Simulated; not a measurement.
# The crystal structure of LaAs₂

LaAs₂, monoclinic, space group P2₁/c (No. 14); a = 4.186 Å, b = 6.824 Å, c = 10.633 Å and β = 107.1°. The picture shows the structure after relaxing cell and atoms with PBEsol.

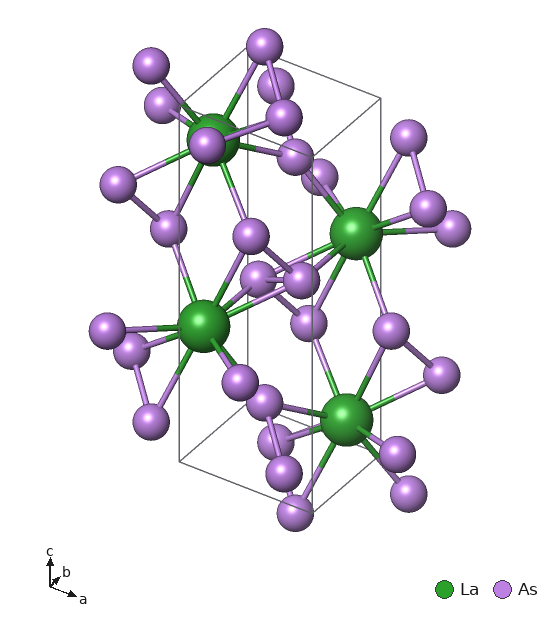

The frame is the conventional cell. Atoms beyond the cell are drawn where they complete the neighbours of those inside.

Each La has nine As neighbours, 3.03–3.24 Å away. The bonds link all atoms into one three-dimensional net.

With 4 formula units in a cell of 290.3 Å³ the density is 6.61 g/cm³. The run says nothing on whether this crystal structure is the stable one.

Run time: 6.1 min on 4 threads of Arm Neoverse V1, shared host (cell relaxation, PBEsol, LaAs2, 12 atoms, k-mesh 10×6×4, cutoff 420 eV).
